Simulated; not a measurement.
# Nudged elastic band of CH5ClGaN

- system: CH5ClGaN
- method: RKS PBE0-D4/def2-SVP

Figures and captions count atoms from 1; the log counts them from 0 in places.

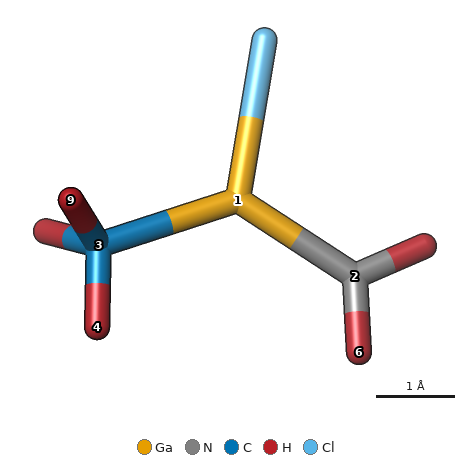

Fig. 1: The starting structure (stick view, seen at a tilt; atoms are numbered from 1 in the order of the input). Sticks mark near contacts. Bond lengths as drawn: Cl–Ga 2.16 Å, C–Ga 1.95 Å, C–H 1.09 Å, Ga–N 1.80 Å and H–N 1.00 to 1.01 Å.

**The input**
```yaml
crystal:
  periodic: [false, false, false]
  atoms:
    - {symbol: Ga, position_ang: [0.040858, 0.291353, 0.468735]}
    - {symbol: N, position_ang: [1.815630, -0.032567, 0.439444]}
    - {symbol: C, position_ang: [-1.306565, -0.290695, -0.809049]}
    - {symbol: H, position_ang: [-0.866558, -0.882214, -1.612457]}
    - {symbol: Cl, position_ang: [-0.544541, 1.479551, 2.174112]}
    - {symbol: H, position_ang: [2.286483, -0.566373, -0.270004]}
    - {symbol: H, position_ang: [2.441928, 0.311023, 1.146963]}
    - {symbol: H, position_ang: [-1.804815, 0.579704, -1.239413]}
    - {symbol: H, position_ang: [-2.062321, -0.889881, -0.298330]}
basis:
  gaussian: {orbitals: def2-SVP}
hamiltonian: {xc: pbe0, dispersion: d4}
neb:
  images: 5
  climbing: true
  max_iterations: 40
  initial_path: idpp
  final_atoms:
    - {symbol: Ga, position_ang: [-0.547983, 0.525499, 0.468079]}
    - {symbol: N, position_ang: [1.395088, -0.161869, 0.028683]}
    - {symbol: C, position_ang: [-1.756122, -0.280088, -0.604238]}
    - {symbol: H, position_ang: [1.363085, -0.757761, -0.792278]}
    - {symbol: Cl, position_ang: [-0.049030, 1.399406, 2.375255]}
    - {symbol: H, position_ang: [2.046796, 0.596346, -0.141917]}
    - {symbol: H, position_ang: [1.753000, -0.703990, 0.808678]}
    - {symbol: H, position_ang: [-1.404339, -0.625801, -1.573034]}
    - {symbol: H, position_ang: [-2.800396, 0.008159, -0.569227]}
```

Hardware: 4 threads of Arm Neoverse N1, 23 GiB of memory available, shared host.

Run as:
```bash
dft run in.yaml --threads 4 --pin off --events-out ev --progress --plain --max-ram 9574MiB
```

**What the program printed**
```
Functional definition: PBE0
  name "PBE0"
  cite "Adamo & Barone, J. Chem. Phys. 110, 6158 (1999) doi:10.1063/1.478522"
  cite "Perdew, Burke & Ernzerhof, Phys. Rev. Lett. 77, 3865 (1996) doi:10.1103/PhysRevLett.77.3865"
  parent pbe
  parameter a = 0.25
  parameter kappa = 0.804
  parameter beta = 0.06672455060314922
  exchange = (1 - a)*pbe_x(kappa = kappa, mu = beta*pi^2/3) + a*exact_x
  correlation = pbe_c(beta = beta)
1100 factors; integrals over basis functions are off by at most 2.8e-4 eV
mean field evaluation 1: about -67475.1081 eV, gradient 6.9e1 eV
mean field evaluation 2: about -67460.1077 eV, gradient 1.0e2 eV
mean field evaluation 4: about -67484.9705 eV, gradient 5.3e0 eV
mean field evaluation 8: about -67485.0476 eV, gradient 8.9e-2 eV
mean field evaluation 16: about -67485.0477 eV, gradient 6.5e-6 eV
mean field -67485.04765976 eV, -2480.0297584878 hartree, gradient 6.5e-6 eV, S^2 0.000000; 0 other end points of the search recorded, 0 dependent functions left out
the calculation of the forces begins
reference -67485.04768819 eV, -2480.0297595329 hartree; 33, 33 occupied and 70, 70 virtual orbitals, 1100 factors
1100 factors; integrals over basis functions are off by at most 1.3e-3 eV
mean field evaluation 32: about -67482.8970 eV, gradient 2.3e-5 eV
mean field -67482.89704270 eV, -2479.9507247687 hartree, gradient 2.3e-5 eV, S^2 0.000000; 0 other end points of the search recorded, 0 dependent functions left out
[... from here on the field's lines of each further geometry are left out, up to the last ...]
WARN: NEB end point (image 0): max|allowed force component| = 4.354e-1 eV/Å (the criterion of neb.relax_end_points is 1.000e-2). That is over neb.f_tol: it is no minimum, so the barrier can be far off. Relax it first
WARN: NEB end point (image 6): max|allowed force component| = 3.318e-1 eV/Å (the criterion of neb.relax_end_points is 1.000e-2). That is over neb.f_tol: it is no minimum, so the barrier can be far off. Relax it first
NEB iter   1: max|band force component| = 3.426e0 eV/Å  barrier→ = 5.9613 eV  barrier← = 3.8157 eV  Δτ_max = 0.2000 Å  (200 SCF iters)
NEB iter   2: max|band force component| = 2.883e0 eV/Å  barrier→ = 5.5239 eV  barrier← = 3.3783 eV  Δτ_max = 0.2000 Å  (155 SCF iters)
NEB iter   3: max|band force component| = 6.864e0 eV/Å  barrier→ = 4.7921 eV  barrier← = 2.6465 eV  Δτ_max = 0.1009 Å  (154 SCF iters)
NEB iter   4: max|band force component| = 2.440e0 eV/Å  barrier→ = 4.3941 eV  barrier← = 2.2485 eV  Δτ_max = 0.2000 Å  (152 SCF iters)
NEB iter   5: max|band force component| = 2.916e0 eV/Å  barrier→ = 3.7479 eV  barrier← = 1.6023 eV  Δτ_max = 0.1013 Å  (146 SCF iters)
NEB iter   6: max|band force component| = 2.088e0 eV/Å  barrier→ = 3.3275 eV  barrier← = 1.1819 eV  Δτ_max = 0.1016 Å  (148 SCF iters)
NEB iter   7: max|band force component| = 1.364e0 eV/Å  barrier→ = 2.9250 eV  barrier← = 0.7794 eV  Δτ_max = 0.1026 Å  (149 SCF iters)
NEB iter   8: max|band force component| = 2.033e0 eV/Å  barrier→ = 2.7022 eV  barrier← = 0.5566 eV  Δτ_max = 0.0505 Å  (149 SCF iters)
NEB iter   9: max|band force component| = 6.603e-1 eV/Å  barrier→ = 2.6079 eV  barrier← = 0.4623 eV  Δτ_max = 0.1007 Å  (148 SCF iters)
NEB iter  10: max|band force component| = 4.549e-1 eV/Å  barrier→ = 2.6032 eV  barrier← = 0.4576 eV  CI = image 4  Δτ_max = 0.1003 Å  (146 SCF iters)
NEB iter  11: max|band force component| = 3.607e-1 eV/Å  barrier→ = 2.5735 eV  barrier← = 0.4279 eV  CI = image 4  Δτ_max = 0.1002 Å  (148 SCF iters)
NEB iter  12: max|band force component| = 3.564e-1 eV/Å  barrier→ = 2.5518 eV  barrier← = 0.4063 eV  CI = image 4  Δτ_max = 0.1998 Å  (149 SCF iters)
NEB iter  13: max|band force component| = 5.392e-1 eV/Å  barrier→ = 2.5471 eV  barrier← = 0.4015 eV  CI = image 4  Δτ_max = 0.1504 Å  (149 SCF iters)
NEB iter  14: max|band force component| = 7.850e-1 eV/Å  barrier→ = 2.7179 eV  barrier← = 0.5723 eV  CI = image 4  Δτ_max = 0.1976 Å  (145 SCF iters)
NEB iter  15: max|band force component| = 8.596e-1 eV/Å  barrier→ = 2.8021 eV  barrier← = 0.6565 eV  CI = image 4  Δτ_max = 0.2000 Å  (146 SCF iters)
NEB iter  16: max|band force component| = 6.372e-1 eV/Å  barrier→ = 2.9474 eV  barrier← = 0.8018 eV  CI = image 4  Δτ_max = 0.0989 Å  (146 SCF iters)
NEB iter  17: max|band force component| = 2.715e-1 eV/Å  barrier→ = 2.8955 eV  barrier← = 0.7499 eV  CI = image 4  Δτ_max = 0.0372 Å  (146 SCF iters)
NEB iter  18: max|band force component| = 1.339e-1 eV/Å  barrier→ = 2.8832 eV  barrier← = 0.7376 eV  CI = image 4  Δτ_max = 0.0772 Å  (148 SCF iters)
NEB iter  19: max|band force component| = 1.093e-1 eV/Å  barrier→ = 2.8746 eV  barrier← = 0.7290 eV  CI = image 4  Δτ_max = 0.0553 Å  (147 SCF iters)
NEB iter  20: max|band force component| = 9.858e-2 eV/Å  barrier→ = 2.8733 eV  barrier← = 0.7277 eV  CI = image 4  Δτ_max = 0.0506 Å  (139 SCF iters)
NEB iter  21: max|band force component| = 5.657e-2 eV/Å  barrier→ = 2.8718 eV  barrier← = 0.7262 eV  CI = image 4  Δτ_max = 0.0497 Å  (134 SCF iters)
the calculation of the forces begins
reference -67482.22443905 eV, -2479.9260070405 hartree; 33, 33 occupied and 70, 70 virtual orbitals, 1102 factors
these checks for a lower state are left out or cut short: stability, starts, cluster_reference, orbital_swaps, neighbouring_geometries, increment
1102 factors; integrals over basis functions are off by at most 1.2e-3 eV
mean field -67482.61663420 eV, -2479.9404199465 hartree, gradient 2.6e-6 eV, S^2 0.000000; 0 other end points of the search recorded, 0 dependent functions left out
the calculation of the forces begins
reference -67482.61666099 eV, -2479.9404209310 hartree; 33, 33 occupied and 70, 70 virtual orbitals, 1102 factors
NEB iter  22: max|band force component| = 3.499e-2 eV/Å  barrier→ = 2.8711 eV  barrier← = 0.7255 eV  CI = image 4  CI's point: of a kind that is not told: the force calls were inconclusive, a negative curvature could not be distinguished from the path's own, the only one lies far off the path, or fixed occupations may fill a level only in part  Δτ_max = 0.0000 Å  (959 SCF iters)
```

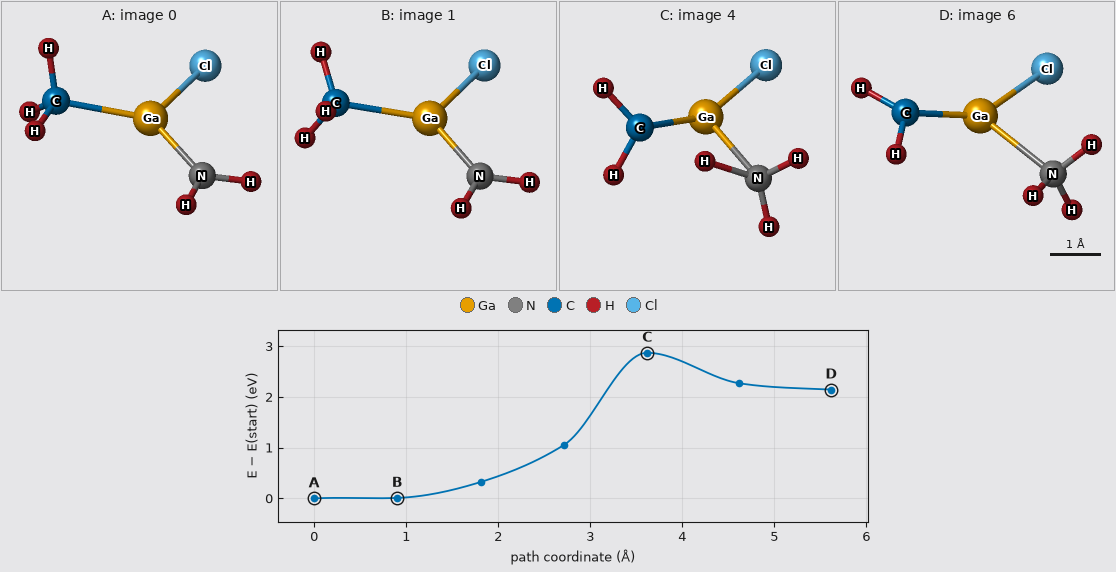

Fig. 2: Images of the last band (counted from 0; ball-and-stick, seen at a tilt) above the energy along the path; the line is a cubic interpolation that uses the forces. The highest image is number 4, 2.871 eV above the start and 0.725 eV above the end (the climbing image); the end lies 2.146 eV above the start. The path is 5.62 Å long. The band converged in 22 iterations. The end points carry forces over 0.1 eV/Å, so they aren't fully relaxed minima and the barriers are approximate.

```
Total energy: -67482.33242961 eV, -2479.9299756204 hartree
Atom 0 at    -0.303668     0.703419     0.748691 Å, force     0.000012     0.003152     0.007578 eV/Å
Atom 1 at     1.235214    -0.060214    -0.335876 Å, force    -0.007929     0.003530    -0.008119 eV/Å
Atom 2 at    -1.319352    -0.512000    -0.289892 Å, force    -0.001469    -0.006772    -0.021884 eV/Å
Atom 3 at     0.185535    -0.722627    -0.568882 Å, force     0.010253     0.002348    -0.001403 eV/Å
Atom 4 at     0.323522     1.761355     2.510180 Å, force     0.004189     0.005961     0.009651 eV/Å
Atom 5 at     1.729609     0.455247    -1.064376 Å, force     0.002977    -0.004172     0.002406 eV/Å
Atom 6 at     1.916077    -0.630364     0.165759 Å, force    -0.005118    -0.002284     0.003064 eV/Å
Atom 7 at    -1.522130    -0.041925    -1.271999 Å, force    -0.003994    -0.002962    -0.001293 eV/Å
Atom 8 at    -2.244708    -0.952989     0.106395 Å, force     0.001080     0.001199     0.010000 eV/Å
Dipole moment:     0.429013     0.000980    -0.305421 e Å
```

**The last band as extended XYZ (Å, eV, eV/Å)**
```
9
Properties=species:S:1:pos:R:3:forces:R:3 image=0 energy=-67485.20348
Ga    0.0409    0.2914    0.4687    0.0724  -0.0536  -0.0669
N     1.8156   -0.0326    0.4394   -0.4354   0.0653  -0.0149
C    -1.3066   -0.2907   -0.8090    0.2321   0.0785   0.1876
H    -0.8666   -0.8822   -1.6125    0.1175  -0.1674  -0.2295
Cl   -0.5445    1.4796    2.1741   -0.0296   0.0630   0.0910
H     2.2865   -0.5664   -0.2700    0.1671  -0.1706  -0.2224
H     2.4419    0.3110    1.1470    0.2143   0.1070   0.2260
H    -1.8048    0.5797   -1.2394   -0.1329   0.2447  -0.1169
H    -2.0623   -0.8899   -0.2983   -0.2055  -0.1668   0.1460
9
Properties=species:S:1:pos:R:3:forces:R:3 image=1 energy=-67485.19346
Ga    0.0321    0.2967    0.5358    0.0102  -0.0169  -0.0089
N     1.8018    0.0901    0.2645    0.0156   0.0056   0.0035
C    -1.3311   -0.3499   -0.6937   -0.0060  -0.0016  -0.0030
H    -0.9535   -1.2479   -1.2046   -0.0341  -0.0067  -0.0272
Cl   -0.4425    1.2998    2.3935   -0.0091  -0.0215  -0.0116
H     2.1944   -0.2694   -0.5961    0.0247  -0.0457   0.0166
H     2.5159    0.3679    0.9249    0.0142   0.0609   0.0075
H    -1.5542    0.4120   -1.4557   -0.0133   0.0133   0.0099
H    -2.2629   -0.5993   -0.1685   -0.0021   0.0125   0.0132
9
Properties=species:S:1:pos:R:3:forces:R:3 image=2 energy=-67484.88004
Ga   -0.0293    0.4671    0.6129    0.0570  -0.0849  -0.0355
N     1.6591    0.0504    0.0997    0.1324   0.0186   0.0877
C    -1.3132   -0.3862   -0.5720   -0.0321   0.0206  -0.0237
H    -0.6899   -1.2331   -0.8958   -0.2039  -0.1241  -0.1416
Cl   -0.2436    1.5437    2.4723   -0.0815  -0.1055  -0.0272
H     1.9610    0.1623   -0.8602    0.0056  -0.1982  -0.0553
H     2.4444   -0.0606    0.7222    0.2256   0.3091   0.1227
H    -1.5490    0.2188   -1.4583   -0.0766   0.0670   0.0153
H    -2.2395   -0.7625   -0.1208   -0.0265   0.0976   0.0577
9
Properties=species:S:1:pos:R:3:forces:R:3 image=3 energy=-67484.15039
Ga   -0.0965    0.6161    0.6634    0.3611  -0.1182  -0.0814
N     1.4617    0.0210   -0.1447    0.2790   0.1139   0.1399
C    -1.3050   -0.4378   -0.4266   -0.0065   0.0996  -0.0990
H    -0.4123   -1.0625   -0.6463   -0.9119  -0.4983  -0.1281
Cl    0.0414    1.7327    2.5013   -0.1741  -0.0298  -0.0391
H     1.8876    0.4822   -0.9392    0.1389   0.0497   0.0127
H     2.1527   -0.4826    0.3945    0.3793   0.2485   0.1368
H    -1.5358    0.0748   -1.3710   -0.1611   0.1443   0.0141
H    -2.1937   -0.9440   -0.0313    0.0953  -0.0096   0.0441
9
Properties=species:S:1:pos:R:3:forces:R:3 image=4 energy=-67482.33240
Ga   -0.3037    0.7034    0.7487    0.0000   0.0032   0.0076
N     1.2352   -0.0602   -0.3359   -0.0079   0.0035  -0.0081
C    -1.3194   -0.5120   -0.2899   -0.0015  -0.0068  -0.0219
H     0.1855   -0.7226   -0.5689    0.0103   0.0023  -0.0014
Cl    0.3235    1.7614    2.5102    0.0042   0.0060   0.0097
H     1.7296    0.4552   -1.0644    0.0030  -0.0042   0.0024
H     1.9161   -0.6304    0.1658   -0.0051  -0.0023   0.0031
H    -1.5221   -0.0419   -1.2720   -0.0040  -0.0030  -0.0013
H    -2.2447   -0.9530    0.1064    0.0011   0.0012   0.0100
9
Properties=species:S:1:pos:R:3:forces:R:3 image=5 energy=-67482.93292
Ga   -0.4065    0.6445    0.7372   -0.0443  -0.0212  -0.0191
N     1.2512   -0.0146   -0.4167    0.0058   0.0082  -0.0016
C    -1.5863   -0.4977   -0.0638   -0.0823   0.0106   0.0528
H     0.6903   -0.7569   -0.8497    0.1692  -0.0070  -0.0854
Cl    0.5245    1.5507    2.4626    0.0294  -0.0611  -0.0087
H     1.6865    0.5693   -1.1296    0.0071   0.0272   0.0057
H     1.9865   -0.4621    0.1300    0.0200   0.0487   0.0232
H    -1.5321   -0.4311   -1.1640    0.0168  -0.1214   0.0093
H    -2.6139   -0.6021    0.2940   -0.1217   0.1159   0.0237
9
Properties=species:S:1:pos:R:3:forces:R:3 image=6 energy=-67483.05789
Ga   -0.3808    0.4995    0.6333   -0.1362  -0.0620  -0.1262
N     1.3180   -0.0573   -0.4827   -0.2514   0.0772   0.1483
C    -1.8265   -0.4298    0.0814    0.3318   0.0789   0.1756
H     1.0379   -0.6820   -1.2319   -0.0433  -0.1625  -0.1956
Cl    0.7054    1.4734    2.2213    0.0866   0.0675   0.1434
H     1.7988    0.7407   -0.8838    0.1421   0.1967  -0.1178
H     1.9782   -0.5441    0.1152    0.1883  -0.1252   0.1408
H    -1.8247   -0.7820   -0.9472    0.0043  -0.1369  -0.3255
H    -2.8061   -0.2185    0.4943   -0.3221   0.0661   0.1571
```

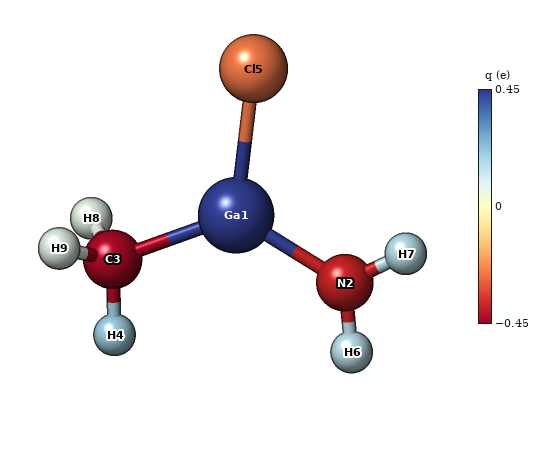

Fig. 3: Mulliken charges, as the colour of each atom (ball-and-stick view, seen at a tilt; atoms are numbered from 1 in the order of the input). By element: Ga +0.43, N −0.38, C −0.43, H +0.07 to +0.20 and Cl −0.25 e.

**Summary**

```json
{"quantity": "outcome", "value": "converged"}
{"quantity": "highest image above the start", "value": "2.871 eV"}
{"quantity": "highest image above the end", "value": "0.726 eV"}
{"quantity": "dipole moment (one image of the band)", "value": "2.53 D"}
{"quantity": "wall time", "value": "5.6 min (CPU time 21 min)"}
{"quantity": "peak memory", "value": "0.53 GiB"}
```
